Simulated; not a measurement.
# Energy of Sn₂HO₂ along a shift of atoms along one path

System: Sn₂HO₂ (slab, 5 atoms in the cell).
Method: DFT PBE+D3(BJ), scalar-relativistic, plane waves, PAW, PAW set soft_1, spin-polarised.

The 5 runs differ only in the geometry, by a shift of atoms along one path in a fixed cell. The shift s is measured from run 3: H5 moves along the Cartesian direction (1.00, 0.00, 0.00). The structure derives from a Materials Project entry.

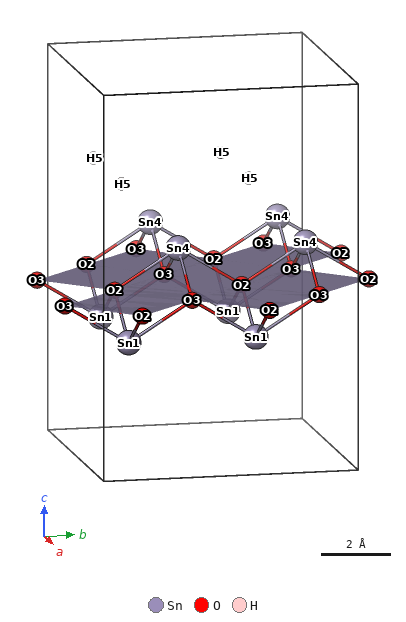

Figure 1. The structure of run 3 (polyhedral view of the 2 × 2 repeat of the cell, with the vacuum cut short, seen slightly off an axis; polyhedra are completed across the faces of the cell; atoms are numbered from 1 in the order of the input).

## Input of run 3
```yaml
crystal:
  lattice:
    - [3.8201629938, 0.0, 0.0]
    - [0.0, 3.8201629938, 0.0]
    - [0.0, 0.0, 19.4630415395]
  atoms:
    - { symbol: Sn, position: [0.75, 0.25, 0.205517724] }
    - { symbol: O, position: [0.25, 0.25, 0.2662235889] }
    - { symbol: O, position: [0.75, 0.75, 0.2662235889] }
    - { symbol: Sn, position: [0.25, 0.75, 0.3269294538] }
    - { symbol: H, position: [0.5, 1.25, 0.439964202], spin: 1.0 }
basis:
  ecutwfc: 420
kpoints:
  mp_grid: { grid: [7, 7, 1] }
hamiltonian:
  xc: pbe
  pseudopotentials: { kind: paw, paw: { folder: soft_1 } }
  dispersion: d3bj
scf:
  occupations: { method: gaussian, width: 0.05 }
output:
  forces: true
  eigenvalues: true
  populations: true
magnetization:
  spin_polarized: true
efield:
  axis: 3
  dipole_correction: true
  ramp_width: 0.04
```

Command:
```bash
dft run input.yaml --threads 1 --pin off --max-ram 3072MiB --backend cpu --events-out ev --progress --plain --runs-dir out
```

Run 4 differs from it as follows:
```diff
-    - { symbol: H, position: [0.5, 1.25, 0.439964202], spin: 1.0 }
+    - { symbol: H, position: [0.625, 1.25, 0.439964202], spin: 1.0 }
```

## Results, with one run withheld

| run | shift s of H5 (Å) | free energy per atom, from the lowest run given (meV) | gap on the mesh (eV) | force along the path (eV/Å) |
| --- | --- | --- | --- | --- |
| 1 | −0.9550 | 0.07 | 0.61 | 0.000 |
| 2 | −0.4775 | 0.00 | 0.75 | −0.003 |
| 3 | 0.0000 | 1.43 | 1.03 | −0.027 |
| 4 | 0.4775 | ? | ? | ? |
| 5 | 0.9550 | 5.94 | 1.44 | 0.000 |

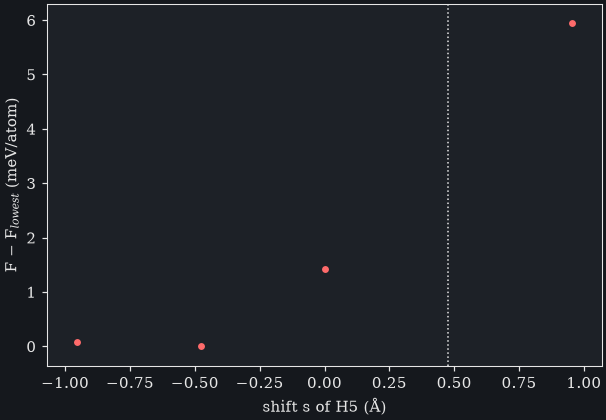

Figure 2. Free energy per atom of the runs given; the dotted line marks run 4.

Estimate the energy of run 4 from the others.

A quadratic polynomial in the coordinate, fitted to the 4 runs given, misses them by at most 0.21 meV per atom. With x = s + 0.1194, it reads F = 0.92776 + 2.6812 x + 1.869 x² (meV per atom). At run 4 it gives 3.19 meV per atom, and the run itself gives 4.42. The slope of the fit gives a force −dF/ds of −0.025 eV/Å along the path (summed over the atoms that move), and the printed forces give −0.029 eV/Å. The fit has its minimum at s = −0.8367 Å. So low a polynomial doesn't follow these energies more closely. The gap on the mesh goes, without turning, from 0.61 eV in run 1 to 1.44 eV in run 5; run 4 has 1.30 eV. These are gaps of this functional on this mesh, which can miss the band edges; they aren't the measured gap.

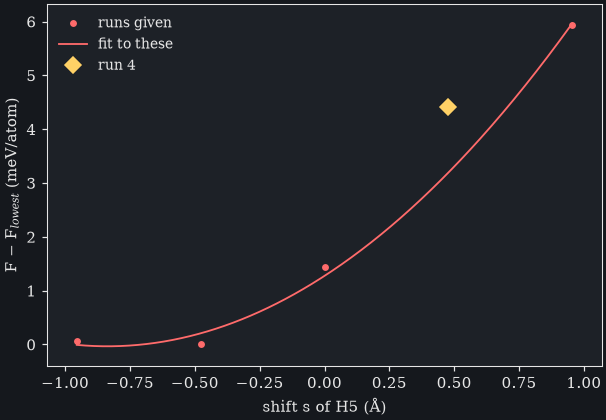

Figure 3. The fit and the withheld run.

## Output, shortened to warnings, some set-up lines, iterations and results (run 4)
```
Basis set: ecut = 420 eV, 5561 PW (Γ), exchange–correlation on 54×54×270 points (8 copies of the dense FFT grid, shifted against one another)
Symmetry: 2 space group operations
k-points: 16 of 49 (time reversal used)
[...]
SCF iter   1: F=—  HF=-13201.761257 eV  |F-HF|=—  |Δ(HF+E_count)|=         —  Δρ=3.53e-2 (↑3.53e-2 ↓3.47e-2)  dr2=1.66e1  dr2_m=3.94e-3  M=1.000 μB ∫|m|=1.004 μB  β_m=1.00  …
SCF iter   2: F=—  HF=-13197.841263 eV  |F-HF|=—  |Δ(HF+E_count)|=    3.92e0  Δρ=9.15e-3 (↑9.15e-3 ↓8.96e-3)  dr2=6.89e-1  dr2_m=2.09e-3  M=1.000 μB ∫|m|=1.010 μB  β_m=1.00  …
SCF iter   3: F=—  HF=-13197.757941 eV  |F-HF|=—  |Δ(HF+E_count)|=   8.33e-2  Δρ=6.43e-3 (↑6.43e-3 ↓6.35e-3)  dr2=2.91e-1  dr2_m=7.84e-4  M=1.000 μB ∫|m|=1.013 μB  β_m=1.00  …
SCF iter   4: F=—  HF=-13197.722216 eV  |F-HF|=—  |Δ(HF+E_count)|=   3.57e-2  Δρ=1.66e-3 (↑1.61e-3 ↓1.66e-3)  dr2=2.57e-2  dr2_m=3.38e-5  M=1.000 μB ∫|m|=1.014 μB  β_m=1.00  …
SCF iter   5: F=—  HF=-13197.723076 eV  |F-HF|=—  |Δ(HF+E_count)|=   8.60e-4  Δρ=8.99e-4 (↑8.32e-4 ↓8.99e-4)  dr2=6.34e-3  dr2_m=1.54e-5  M=1.000 μB ∫|m|=1.015 μB  β_m=1.20  …
[... 5 lines ...]
SCF iter  11: F=—  HF=-13197.723605 eV  |F-HF|=—  |Δ(HF+E_count)|=   1.19e-6  Δρ=4.60e-6 (↑4.35e-6 ↓4.60e-6)  dr2=1.33e-7  dr2_m=2.02e-8  M=1.000 μB ∫|m|=1.016 μB  β_m=0.70  …
SCF iter  12: F=—  HF=-13197.723605 eV  |F-HF|=—  |Δ(HF+E_count)|=   1.79e-7  Δρ=4.43e-6 (↑4.14e-6 ↓4.43e-6)  dr2=1.72e-7  dr2_m=5.45e-9  M=1.000 μB ∫|m|=1.016 μB  β_m=0.56  …
SCF iter  13: F=-13197.723605 eV  HF=-13197.723605 eV  |F-HF|=1.71e-9  |Δ(HF+E_count)|=   2.09e-9  Δρ=1.48e-6 (↑1.28e-6 ↓1.48e-6)  dr2=1.57e-8  dr2_m=1.99e-9  M=1.000 μB …
SCF iter  14: F=-13197.723605 eV  HF=-13197.723605 eV  |F-HF|=2.66e-10  |Δ(HF+E_count)|=   1.45e-8  Δρ=4.27e-7 (↑4.27e-7 ↓3.39e-7)  dr2=1.01e-9  dr2_m=1.10e-10  M=1.000 μB …
SCF 1 converged in 14 iterations: F = -13197.723605 eV  dr2 = 1.01e-9
SCF converged after 14 iterations
Magnetization: 1.0000 μB (21.0000 up, 20.0000 down)
Absolute magnetization: 1.0145 μB (∫|ρ↑−ρ↓|, with the PAW one-centre terms)
Spin contamination: 0.0037 ħ² per cell (⟨S²⟩ above its minimum at these occupations)
Per-site moments (μB) at R_I (Å): [(0.00044676474008046815, 0.9264645915075692), (0.02435010732742468, 0.9264645915075692), (0.02494167390133701, 0.9264645915075692), (0.02711158825412434, 0.9264645915075694), (0.8273770738150763, 1.339237183358184)]
Free energy (F): -13197.723605 eV
Harris-Foulkes:  -13197.723605 eV  (|F-HF|=2.66e-10)
Internal energy: -13197.723605 eV  (E = F + TS)
E sigma→0 (E₀):  -13197.723605 eV
Fermi energy:    -0.948199 eV
Dipole field:    D = -0.018368 V/Å  (p = -0.028831 e·Å, saw-weighted, corrected)
Work function:   Φ+ = 4.7523 eV   Φ− = 4.3947 eV
Levels:          The Fermi level and band energies are counted from a zero that moves with the ramp; work functions are not
--- Per-component energies (eV) ---
  E_band       = -606.972134
  E_kinetic    = 682.224399
  E_local      = -24055.463002  (includes V_loc(G=0)·N_el)
  E_nonlocal   = 395.515064
  E_hartree    = 11727.661545
  E_xc         = -401.683942
  E_vxc        = -351.519494  (∫ρ·V_xc dr)
  E_paw        = -9063.622861  (= ΣΔE_a)
  E_vpaw       = -732.286673  (= ΣTr[D̂ρ^β])
  E_aug_tail   = 0.001375  (compensation charges beyond the density's cutoff)
  E_efield     = 0.000265  (sawtooth field / dipole correction)
  E_vefield    = -0.765735  (∫n·V_field dr)
  E_ewald      = 7518.258360
  E_disp       = -0.614808  (pairwise vdW)
  E_smearing   = -0.000000  (= −TS)
  E_closure    = 0.000000  (closes the sum)
  Σ components = -13197.723605   (vs F -13197.723605, Δ=0.00e0)
--- Forces (eV/Å), atoms counted from 1 ---
  atom   1  Sn     0.00220076     0.00000000     0.05109139
  atom   2  O     -0.00694873     0.00000000    -0.02424051
  atom   3  O     -0.01634790     0.00000000    -0.01559464
  atom   4  Sn     0.05009010     0.00000000     0.13164777
  atom   5  H     -0.02899060     0.00000000    -0.14287860
  max |Σ_I F_I| component: 2.54e-5 eV/Å
--- Löwdin populations: 5 sites ---
  site symbol       q [e]    m [muB]
     0     Sn     13.1679     0.0028
     1      O      6.7637     0.0259
     2      O      6.7638     0.0261
     3     Sn     13.1636     0.0491
     4      H      1.0149     0.8923
  spilling = 0.003077 (of n_electrons = 41.000000)
```

Time and hardware: 5 timed runs behind this (PBE+D3(BJ) single point; inputs of 5 atoms) took 24 to 43 s of wall time each (median 41 s), on one thread of Arm Neoverse V1. The hosts were shared, and the program was a development build.
